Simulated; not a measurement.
# How RbCl absorbs light

RbCl (space group Fm3̄m, No. 225); a = 6.548 Å. The program computed the response with PBE, for independent particles, on a mesh of 6 × 6 × 6 k-points, with Gaussian lines of 0.25 eV full width. The curve follows from the dielectric function.

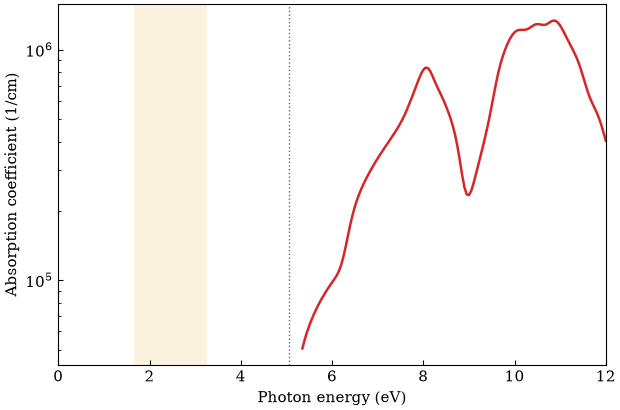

The dotted line marks the smallest vertical gap on the mesh, 5.05 eV. The absorption curve is drawn from 5.3 eV on, since nearer the gap the width of the lines shapes it. At 6.5 eV the coefficient is 210000 per cm, so the intensity falls to 1/e within 47.9 nm. Visible light is shaded. All of it lies below the calculated gap, so a perfect crystal would be colourless at this level.

Small bumps, above all near the onset, can be left over from the k-mesh. No excitons are included, and in a crystal with so wide a gap they dominate the measured onset. Local fields are left out too. The gap of PBE is as a rule too small: direct transitions that show just above it here may need more energy in the real crystal.

Measured cost: 2.8 s on 4 threads of Arm Neoverse V2, shared host (SCF and optical response, PBE, RbCl, 2 atoms, k-mesh 6×6×6, cutoff 420 eV, dense mesh 6×6×6).
